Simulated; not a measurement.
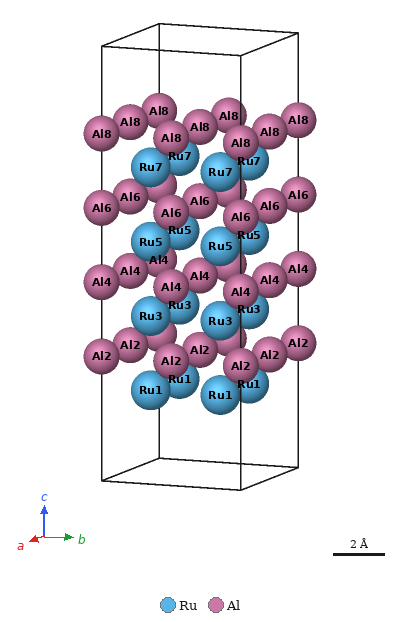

Figure 1. The structure (spheres-only view of the 2 × 2 repeat of the cell, with the vacuum cut short, seen slightly off an axis; atoms are numbered from 1 in the order of the input).

**Single-point calculation, with input and output: AlRu**

- system: AlRu (slab, 8 atoms in the cell)
- method: DFT, revPBE, plane waves, PAW, no spin polarisation

The structure derives from an entry of the Crystallography Open Database. Figures and captions count atoms from 1; the log counts them from 0 in places.

Input
```yaml
crystal:
  lattice:
    - [2.982624406, 0.0, 0.0]
    - [0.0, 2.982624406, 0.0]
    - [0.0, 0.0, 25.4391854209]
  atoms:
    - { symbol: Ru, position: [0.5, 0.5, 0.2948207608] }
    - { symbol: Al, position: [0.0, 0.0, 0.3534434006] }
    - { symbol: Ru, position: [0.5, 0.5, 0.4120660403] }
    - { symbol: Al, position: [0.0, 0.0, 0.4706886801] }
    - { symbol: Ru, position: [0.5, 0.5, 0.5293113199] }
    - { symbol: Al, position: [0.0, 0.0, 0.5879339597] }
    - { symbol: Ru, position: [0.5, 0.5, 0.6465565994] }
    - { symbol: Al, position: [0.0, 0.0, 0.7051792392] }
kpoints:
  mp_grid: { grid: [12, 12, 1] }
hamiltonian:
  xc: revpbe
scf:
  occupations: { method: gaussian, width: 0.1 }
  mixing: { preconditioner: local_kerker }
output:
  forces: true
  eigenvalues: true
  stress: true
efield:
  axis: 3
  dipole_correction: true
  ramp_width: 0.04
```

Run as:
```bash
dft run input.yaml --threads 1 --pin off --max-ram 2560MiB --backend cpu --events-out ev --progress --plain --runs-dir out
```

What the program printed
```
Engine: dft, aarch64-unknown-linux-gnu
Pseudopotentials: kind: paw
Pseudopotential: Ru, paw, valence charge 16, recommended cutoff 420 eV (normal), Ru.paw
Pseudopotential: Al, paw, valence charge 3, recommended cutoff 420 eV (normal), Al.paw
Functional definition: revPBE
  parameter kappa = 1.245
  parameter beta = 0.06672455060314922
  exchange = pbe_x(kappa = kappa, mu = beta*pi^2/3)
  correlation = pbe_c(beta = beta)
Crystal: 8 atoms, lattice volume = 226.308 Å³
Basis set: ecut = 420 eV, 4249 PW (Γ), exchange–correlation on 40×40×360 points (8 copies of the dense FFT grid, shifted against one another)
Bands: 46, of which v1, the nominal top of the filled ones, is band 38 counted from 1 (37 counted from 0)
Symmetry: 8 space group operations
Space group: P4mm (ITA 99), of the structure as read, at distance tolerance 6.1e-5 Å
k-points: 28 of 144
Non-local potential: Ru, projectors of the file, l = 0: 3, l = 1: 2, l = 2: 2, l = 3: 1
Non-local potential: Al, projectors of the file, l = 0: 2, l = 1: 2, l = 2: 1
PAW form: soft (Blöchl's): semilocal exchange-correlation on the pseudo side does not see the compensation charge
PAW frozen core: Ru, regenerated for the run's functional, and the local potential with it (the file was generated under x = pbe(κ = 0.804, μ = 0.2195149727645171), c = pbe(β = 0.06672455060314922))
PAW frozen core: Al, regenerated for the run's functional, and the local potential with it (the file was generated under x = pbe(κ = 0.804, μ = 0.2195149727645171), c = pbe(β = 0.06672455060314922))
PAW one-centre angular grid: Ru, 590 points (default); XC on 64 Gauss nodes
PAW one-centre angular grid: Al, 110 points (default); XC on 64 Gauss nodes
Initial density: superposition of atomic densities (neutral atoms: chi_scale 0, normalization atom), corrected by the library's trained network
Initial wavefunctions: pseudopotential atomic-orbital guess
Functional: x = revpbe(κ = 1.245, μ = 0.2195149727645171), c = pbe(β = 0.06672455060314922)
SCF iter   1: F=—  HF=-25696.119035 eV  |F-HF|=—  |Δ(HF+E_count)|=         —  Δρ=7.78e-3  dr2=8.08e-1  ethr=1.77e-3  p=0.030 e·Å  D=2.40e-2 V/Å  ΔV_dip=-0.61 eV  dr2_dipole=5.60e-2  V_vac-E_F(+/−)=3.56/4.18 eV  ⟨swp⟩=9.2  Hψ=6137  notcnv=0
efield: sawtooth ramp at fractional position 0.9800 (placed from the atoms, in the widest stretch of the axis that holds none; the zero of the levels goes with the place), width 0.0400; the density the first Hamiltonian is built on has a dipole p = 0.030 e·Å; the dipole correction subtracts the counter field D = 2.40e-2 V/Å, which shifts the + side's vacuum level by -0.61 eV against the − side's; the planar-averaged density in the ramp window peaks in size at 1.3e-4 e/Å³
SCF iter   2: F=—  HF=-25698.390183 eV  |F-HF|=—  |Δ(HF+E_count)|=    2.27e0  Δρ=6.45e-2  dr2=2.32e2  ethr=1.06e-3  p=-0.157 e·Å  D=-1.26e-1 V/Å  ΔV_dip=3.19 eV  dr2_dipole=1.56e2  V_vac-E_F(+/−)=5.43/2.27 eV  ⟨swp⟩=3.0  Hψ=1958  notcnv=0  defer=47  κ⁻¹=1.0e0(r=1)
SCF iter   3: F=—  HF=-25697.200079 eV  |F-HF|=—  |Δ(HF+E_count)|=    1.19e0  Δρ=5.22e-2  dr2=1.40e2  ethr=1.06e-3  p=0.121 e·Å  D=9.70e-2 V/Å  ΔV_dip=-2.47 eV  dr2_dipole=1.08e2  V_vac-E_F(+/−)=2.39/4.86 eV  ⟨swp⟩=3.2  Hψ=2568  notcnv=0  defer=44  κ⁻¹=3.9e-3(r=2)
SCF iter   4: F=—  HF=-25696.123679 eV  |F-HF|=—  |Δ(HF+E_count)|=    1.08e0  Δρ=3.68e-3  dr2=7.02e-1  ethr=1.06e-3  p=0.006 e·Å  D=5.06e-3 V/Å  ΔV_dip=-0.13 eV  dr2_dipole=4.75e-1  V_vac-E_F(+/−)=3.89/4.03 eV  ⟨swp⟩=2.6  Hψ=2134  notcnv=0  defer=31  κ⁻¹=1.6e-4(r=3)
SCF iter   5: F=—  HF=-25696.116887 eV  |F-HF|=—  |Δ(HF+E_count)|=   6.79e-3  Δρ=6.48e-3  dr2=1.87e0  ethr=9.24e-4  p=0.036 e·Å  D=2.86e-2 V/Å  ΔV_dip=-0.73 eV  dr2_dipole=8.85e-1  V_vac-E_F(+/−)=3.51/4.24 eV  ⟨swp⟩=1.6  Hψ=1409  notcnv=0  defer=26  κ⁻¹=1.0e-5(r=4)
SCF iter   6: F=—  HF=-25696.117921 eV  |F-HF|=—  |Δ(HF+E_count)|=   1.03e-3  Δρ=6.52e-3  dr2=1.94e0  ethr=9.24e-4  p=0.036 e·Å  D=2.91e-2 V/Å  ΔV_dip=-0.74 eV  dr2_dipole=9.49e-1  V_vac-E_F(+/−)=3.50/4.25 eV  ⟨swp⟩=1.1  Hψ=1365  notcnv=0  defer=26  κ⁻¹=2.0e-8(r=5)
SCF iter   7: F=—  HF=-25696.106830 eV  |F-HF|=—  |Δ(HF+E_count)|=   1.11e-2  Δρ=4.73e-3  dr2=8.10e-1  ethr=9.24e-4  p=0.035 e·Å  D=2.82e-2 V/Å  ΔV_dip=-0.72 eV  dr2_dipole=3.96e-1  V_vac-E_F(+/−)=3.48/4.20 eV  ⟨swp⟩=1.1  Hψ=1280  notcnv=0  defer=26  κ⁻¹=1.9e-8(r=6)
SCF iter   8: F=—  HF=-25696.109490 eV  |F-HF|=—  |Δ(HF+E_count)|=   2.66e-3  Δρ=4.26e-3  dr2=9.95e-1  ethr=9.24e-4  p=0.046 e·Å  D=3.71e-2 V/Å  ΔV_dip=-0.94 eV  dr2_dipole=6.90e-1  V_vac-E_F(+/−)=3.27/4.23 eV  ⟨swp⟩=1.3  Hψ=1274  notcnv=0  defer=26  κ⁻¹=9.3e-9(r=7)
SCF iter   9: F=—  HF=-25696.098791 eV  |F-HF|=—  |Δ(HF+E_count)|=   1.07e-2  Δρ=1.92e-3  dr2=5.05e-2  ethr=9.24e-4  p=0.039 e·Å  D=3.15e-2 V/Å  ΔV_dip=-0.80 eV  dr2_dipole=3.22e-4  V_vac-E_F(+/−)=3.37/4.18 eV  ⟨swp⟩=1.1  Hψ=1264  notcnv=0  defer=26  κ⁻¹=4.4e-9(r=8)
SCF iter  10: F=—  HF=-25696.097873 eV  |F-HF|=—  |Δ(HF+E_count)|=   9.18e-4  Δρ=1.43e-3  dr2=1.75e-2  ethr=6.64e-5  p=0.039 e·Å  D=3.14e-2 V/Å  ΔV_dip=-0.80 eV  dr2_dipole=3.72e-3  V_vac-E_F(+/−)=3.38/4.18 eV  ⟨swp⟩=1.4  Hψ=1465  notcnv=0  defer=30  κ⁻¹=5.7e-9(r=8)
SCF iter  11: F=—  HF=-25696.097553 eV  |F-HF|=—  |Δ(HF+E_count)|=   3.20e-4  Δρ=5.85e-4  dr2=1.02e-2  ethr=2.31e-5  p=0.042 e·Å  D=3.32e-2 V/Å  ΔV_dip=-0.85 eV  dr2_dipole=7.76e-3  V_vac-E_F(+/−)=3.32/4.17 eV  ⟨swp⟩=1.7  Hψ=1468  notcnv=0  defer=30  κ⁻¹=4.5e-8(r=8)
SCF iter  12: F=—  HF=-25696.096940 eV  |F-HF|=—  |Δ(HF+E_count)|=   6.13e-4  Δρ=2.83e-4  dr2=1.83e-3  ethr=1.34e-5  p=0.047 e·Å  D=3.76e-2 V/Å  ΔV_dip=-0.96 eV  dr2_dipole=1.68e-3  V_vac-E_F(+/−)=3.21/4.17 eV  ⟨swp⟩=1.7  Hψ=1383  notcnv=0  defer=30  κ⁻¹=1.8e-6(r=8)
SCF iter  13: F=—  HF=-25696.096917 eV  |F-HF|=—  |Δ(HF+E_count)|=   2.32e-5  Δρ=1.50e-4  dr2=5.11e-4  ethr=2.41e-6  p=0.049 e·Å  D=3.91e-2 V/Å  ΔV_dip=-1.00 eV  dr2_dipole=3.34e-4  V_vac-E_F(+/−)=3.16/4.16 eV  ⟨swp⟩=1.8  Hψ=1445  notcnv=0  defer=30  κ⁻¹=4.5e-6(r=8)
SCF iter  14: F=—  HF=-25696.096922 eV  |F-HF|=—  |Δ(HF+E_count)|=   4.97e-6  Δρ=4.19e-5  dr2=9.08e-5  ethr=6.73e-7  p=0.050 e·Å  D=3.97e-2 V/Å  ΔV_dip=-1.01 eV  dr2_dipole=4.94e-5  V_vac-E_F(+/−)=3.15/4.16 eV  ⟨swp⟩=1.5  Hψ=1358  notcnv=0  defer=30  κ⁻¹=4.0e-7(r=8)
SCF iter  15: F=—  HF=-25696.096728 eV  |F-HF|=—  |Δ(HF+E_count)|=   1.93e-4  Δρ=1.51e-5  dr2=2.36e-6  ethr=1.19e-7  p=0.050 e·Å  D=3.98e-2 V/Å  ΔV_dip=-1.01 eV  dr2_dipole=1.44e-6  V_vac-E_F(+/−)=3.15/4.16 eV  ⟨swp⟩=1.7  Hψ=1376  notcnv=0  defer=34  κ⁻¹=1.5e-7(r=8)
SCF iter  16: F=—  HF=-25696.096729 eV  |F-HF|=—  |Δ(HF+E_count)|=   8.68e-7  Δρ=2.21e-5  dr2=2.37e-5  ethr=3.10e-9  p=0.050 e·Å  D=3.98e-2 V/Å  ΔV_dip=-1.01 eV  dr2_dipole=1.26e-5  V_vac-E_F(+/−)=3.15/4.16 eV  ⟨swp⟩=2.1  Hψ=1764  notcnv=0  defer=34  κ⁻¹=8.3e-8(r=8)
SCF iter  17: F=—  HF=-25696.096729 eV  |F-HF|=—  |Δ(HF+E_count)|=   2.04e-7  Δρ=4.71e-6  dr2=2.38e-7  ethr=3.10e-9  p=0.050 e·Å  D=3.98e-2 V/Å  ΔV_dip=-1.01 eV  dr2_dipole=2.42e-10  V_vac-E_F(+/−)=3.15/4.16 eV  ⟨swp⟩=1.1  Hψ=1272  notcnv=0  defer=33  κ⁻¹=4.4e-7(r=8)
SCF iter  18: F=—  HF=-25696.096729 eV  |F-HF|=—  |Δ(HF+E_count)|=   1.48e-7  Δρ=1.13e-5  dr2=3.87e-6  ethr=1.32e-10  p=0.050 e·Å  D=3.98e-2 V/Å  ΔV_dip=-1.01 eV  dr2_dipole=2.41e-6  V_vac-E_F(+/−)=3.15/4.16 eV  ⟨swp⟩=15.4  Hψ=5859  notcnv=0  κ⁻¹=2.1e-7(r=8)
SCF iter  19: F=-25696.096729 eV  HF=-25696.096729 eV  |F-HF|=2.43e-8  |Δ(HF+E_count)|=   2.66e-8  Δρ=3.20e-6  dr2=3.33e-8  ethr=1.32e-10  p=0.050 e·Å  D=3.98e-2 V/Å  ΔV_dip=-1.01 eV  dr2_dipole=1.46e-9  V_vac-E_F(+/−)=3.15/4.16 eV  ⟨swp⟩=5.2  Hψ=5517  notcnv=0
SCF 1 converged in 19 iterations: F = -25696.096729 eV  dr2 = 3.33e-8
  greatest PAW one-centre occupation: 0.998 electrons in one spin orbital (limit 2), on the Ru atom at site 0 (counted from 0), in its partial waves of l = 0
```

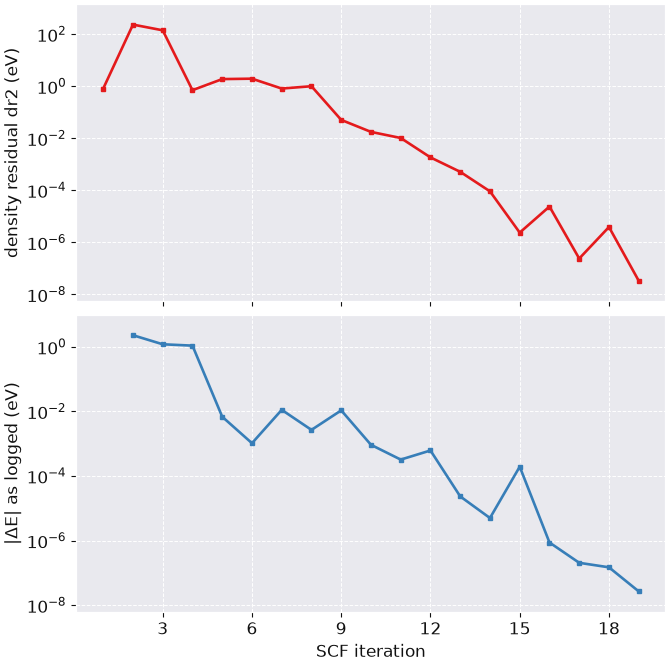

Figure 2. Convergence of the self-consistent field: density residual dr2 and size of the energy change against the SCF iteration. The residual falls unevenly and jumps up by a factor of two or more 4 times on the way down.

```
SCF converged after 19 iterations
Stability not checked: this state was not tested for a lower state beside it, because the mixer in use, unlike msr1, does not test its closes by its own steps (another_mixer; see scf.mixing.algorithm and scf.lower_state_search)
Free energy (F): -25696.096729 eV
Harris-Foulkes:  -25696.096729 eV  (|F-HF|=2.43e-8)
Internal energy: -25696.060346 eV  (E = F + TS)
E sigma→0 (E₀):  -25696.078538 eV
Entropy (-TS):   -0.036383 eV (-4.548 meV/atom)
Fermi energy:    5.882756 eV
Dipole field:    D = 0.039750 V/Å  (p = 0.049714 e·Å, saw-weighted, corrected)
Work function:   Φ+ = 3.1506 eV   Φ− = 4.1618 eV
Levels:          The Fermi level and band energies are counted from a zero that moves with the ramp; work functions are not
--- Per-component energies (eV) ---
  E_band       = -1256.340222
  E_kinetic    = 2166.986350
  E_local      = -78957.923105  (includes V_loc(G=0)·N_el)
  E_nonlocal   = 1416.981426
  E_hartree    = 38048.873387
  E_xc         = -925.124851
  E_vxc        = -1076.053916  (∫ρ·V_xc dr)
  E_paw        = -15745.526402  (= ΣΔE_a)
  E_vpaw       = -905.621373  (= ΣTr[D̂ρ^β])
  E_aug_tail   = -0.000669  (compensation charges beyond the density's cutoff)
  E_efield     = 0.000988  (sawtooth field / dipole correction)
  E_vefield    = 1.543247  (∫n·V_field dr)
  E_ewald      = 28300.018322
  E_core_change = -0.345794  (= ΣΔE_core)
  E_smearing   = -0.036383  (= −TS)
  E_closure    = 0.000000  (closes the sum)
  Σ components = -25696.096729   (vs F -25696.096729, Δ=0.00e0)
--- Forces (eV/Å), atoms counted from 1 ---
  atom   1  Ru     0.00000000     0.00000000     0.28618175
  atom   2  Al    -0.00000000     0.00000000    -0.28374691
  atom   3  Ru    -0.00000000     0.00000000    -0.34187881
  atom   4  Al     0.00000000     0.00000000     0.17781304
  atom   5  Ru    -0.00000000     0.00000000    -0.22533772
  atom   6  Al    -0.00000000     0.00000000    -0.11944272
  atom   7  Ru     0.00000000     0.00000000     1.63103626
  atom   8  Al    -0.00000000     0.00000000    -1.12459041
  max |Σ_I F_I| component: 3.45e-5 eV/Å
--- Stress (GPa, compression-positive) ---
        0.547659      -0.000000       0.000000
       -0.000000       0.547659      -0.000000
        0.000000      -0.000000      -0.019336
  P = ⅓ Tr σ = 0.3587 GPa (3.587 kbar)
--- Band table (eV; the first three rows and the last of 28) ---
  k-point 0: bands = ["-66.0158", "-66.0138", "-65.9383", "-65.8886", "-36.1579", "-36.1035", "-35.9754", "-35.9754", "-35.9711", "-35.9438", "-35.9438", "-35.9244", "-35.8663", "-35.8663", "-35.8404", "-35.8404", "-3.6435", "-3.0065", "-1.9070", "-0.5139", "0.6921", "1.8889", "2.2830", "2.3035", "2.4995", "2.7185", "2.8709", "3.2135", "4.3744", "4.3744", "4.7899", "4.7899", "5.4648", "5.4648", "5.7999", "5.9387", "5.9562", "5.9562", "6.0261", "6.0901", "6.2540", "6.4897", "8.3722", "8.8770", "9.2560", "10.1478"]
  k-point 1: bands = ["-66.0147", "-66.0127", "-65.9373", "-65.8875", "-36.1562", "-36.1019", "-35.9899", "-35.9741", "-35.9699", "-35.9581", "-35.9426", "-35.9230", "-35.8797", "-35.8652", "-35.8547", "-35.8391", "-3.5111", "-2.8807", "-1.7978", "-0.4522", "0.8092", "1.9412", "2.3322", "2.3538", "2.5481", "2.7719", "2.9329", "3.2825", "4.2966", "4.4004", "4.5914", "4.8126", "5.2324", "5.4768", "5.7128", "5.8566", "5.9450", "5.9814", "6.0522", "6.0876", "6.1133", "6.3815", "8.4307", "8.9919", "9.3931", "10.2886"]
  k-point 2: bands = ["-66.0118", "-66.0098", "-65.9345", "-65.8846", "-36.1516", "-36.0975", "-36.0292", "-35.9974", "-35.9707", "-35.9661", "-35.9392", "-35.9194", "-35.9164", "-35.8938", "-35.8621", "-35.8357", "-3.1224", "-2.5134", "-1.4863", "-0.3034", "1.1441", "2.0794", "2.4400", "2.4754", "2.6466", "2.8691", "3.1349", "3.5031", "4.1491", "4.2536", "4.4729", "4.8084", "4.8744", "5.3252", "5.4426", "5.4690", "5.6566", "5.7609", "6.0026", "6.1186", "6.3212", "6.3950", "8.5690", "9.3024", "9.6978", "10.1028"]
  k-point 27: bands = ["-65.9837", "-65.9819", "-65.9077", "-65.8567", "-36.1626", "-36.1626", "-36.1301", "-36.1301", "-36.1105", "-36.0579", "-36.0428", "-36.0428", "-36.0265", "-36.0265", "-35.9323", "-35.8847", "-0.1164", "0.2359", "0.8407", "1.3510", "1.3510", "1.8876", "1.8876", "1.9878", "2.8277", "2.8277", "3.0875", "3.9867", "3.9867", "4.0194", "5.3682", "5.3682", "5.4414", "6.8632", "6.9064", "6.9064", "7.3554", "7.4043", "7.4096", "7.5205", "7.5657", "8.5326", "8.5326", "9.2459", "9.7594", "10.1676"]
```

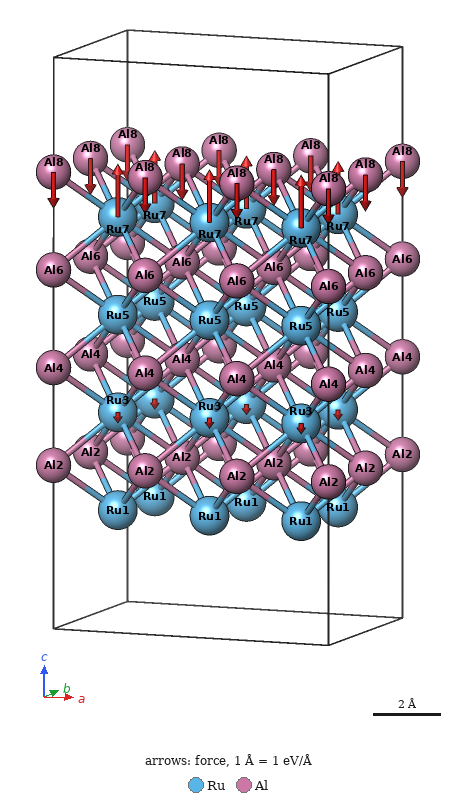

Figure 3. Forces on the atoms as red arrows (ball-and-stick view of the 3 × 2 repeat of the cell, with the vacuum cut short, seen slightly off an axis; atoms are numbered from 1 in the order of the input). The largest act on Ru7 (1.63 eV/Å); Al8 (1.12 eV/Å). The geometry is not a stationary point of this energy.

Key numbers

| quantity | value |
| --- | --- |
| outcome | converged |
| electrons treated | 76 |
| free energy | −25696.0967 eV |
| Fermi energy | 5.883 eV |
| gap on the k-point mesh | none (metallic) |
| largest force (length of the vector) | 1.631 eV/Å |
| hardware | 1 thread of Arm Neoverse V2, 24 GiB of memory available, shared host |
| wall time | 36 s |
| peak memory | 0.48 GiB |

Notes

Settings chosen away from the usual ones: hamiltonian.xc set to revpbe (from r2scan); scf.mixing.preconditioner set to local_kerker; basis.ecutwfc removed.
